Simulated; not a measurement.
# Neighbours in Hg, shell by shell

Hg, tetragonal, space group I4/mmm (No. 139), a = 3.501 Å and c = 3.892 Å. Cell and atoms were relaxed with PBEsol.

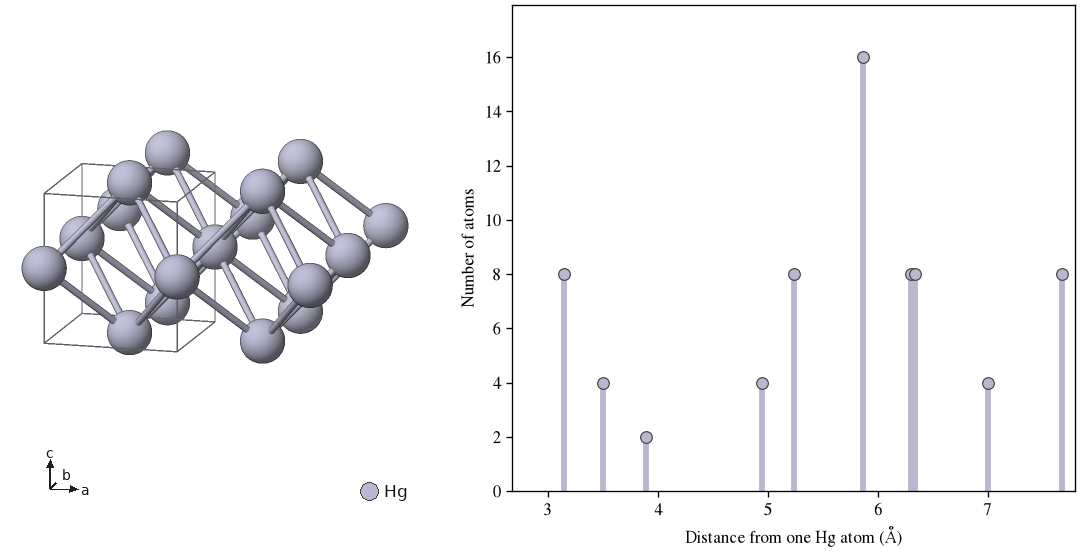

Counting outward from one Hg, the atoms come in shells: 8 Hg at 3.15 Å, 4 Hg at 3.50 Å, 2 Hg at 3.89 Å and 4 Hg at 4.95 Å. These are the distances at which a pair distribution function of the crystal peaks.

| distance (Å) | element | atoms |
| --- | --- | --- |
| 3.149 | Hg | 8 |
| 3.501 | Hg | 4 |
| 3.892 | Hg | 2 |
| 4.951 | Hg | 4 |
| 5.235 | Hg | 8 |
| 5.867 | Hg | 16 |
| 6.297 | Hg | 8 |
| 6.341 | Hg | 8 |
| 7.001 | Hg | 4 |
| 7.677 | Hg | 8 |

Whether Hg takes this structure at room conditions isn't tested here.

The underlying crystal structure is not the ambient form of Hg, or its cell was measured under non-ambient conditions.

Cost of the run (cell relaxation, PBEsol, Hg, 1 atom, k-mesh 16×16×16, cutoff 898 eV): 34 s of wall time on 4 threads of Arm Neoverse V1, shared host.
